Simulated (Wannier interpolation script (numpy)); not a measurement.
# ZrIr: spin Hall effect against filling

ZrIr, cubic, space group Pm3̄m (No. 221), a = 3.318 Å. The sum runs over 76 × 76 × 76 k-points of a Wannier model, built from a PBE run with spin–orbit coupling in the unnamed code on 4 × 4 × 4 points, with Fermi occupations at 300 K. Here σ^z_xy means spin along z carried along x by a field along y, in units of (ħ/e) S/cm; papers that use ħ/2e print twice the number. In this cubic crystal one number holds for every such set of perpendicular axes, up to the sign.

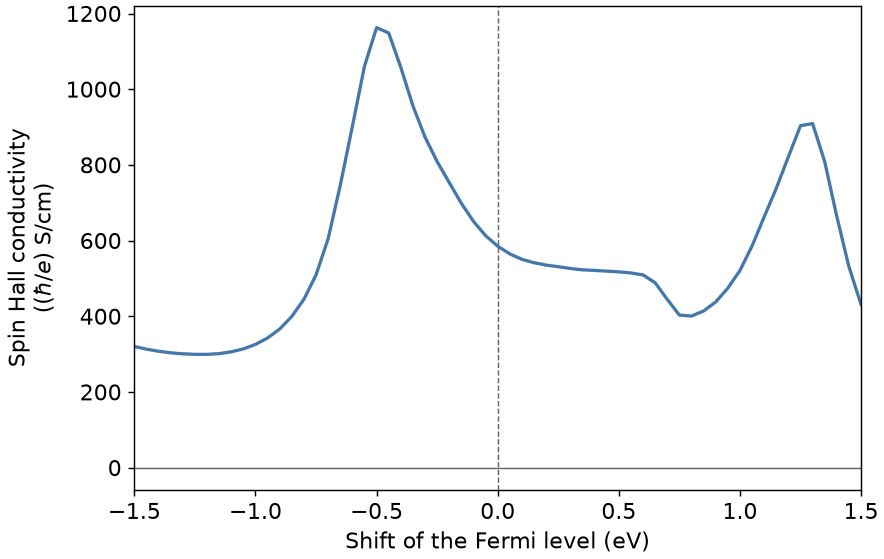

## Read from the plot

1. How large is the spin Hall conductivity at the Fermi level?
2. Does the sign change within the plot, and where?
3. Would a small change of filling matter?

## Answers

1. 586 (ħ/e) S/cm.
2. No.
3. Somewhat: within ±0.1 eV the value runs from 551 to 651 (ħ/e) S/cm.

Quantum ESPRESSO, with its own potentials, gives 599 (ħ/e) S/cm for the same cell. Small kinks in the curve can come from the finite mesh. Shifting the Fermi level leaves the bands as they are, which real doping does only roughly. This is the intrinsic part alone; skew scattering and side jump are left out. Whether ZrIr has this structure at room temperature isn't tested here.

Values given without a source come from calculations.

Run time: 59 s on 2 threads of Arm Neoverse V1, shared host (Wannier interpolation script, sums over meshes up to 76×76×76, PBE, spin-orbit, ZrIr, 2 atoms, k-mesh 4×4×4, cutoff 740 eV). The earlier runs whose files it reads are not counted.
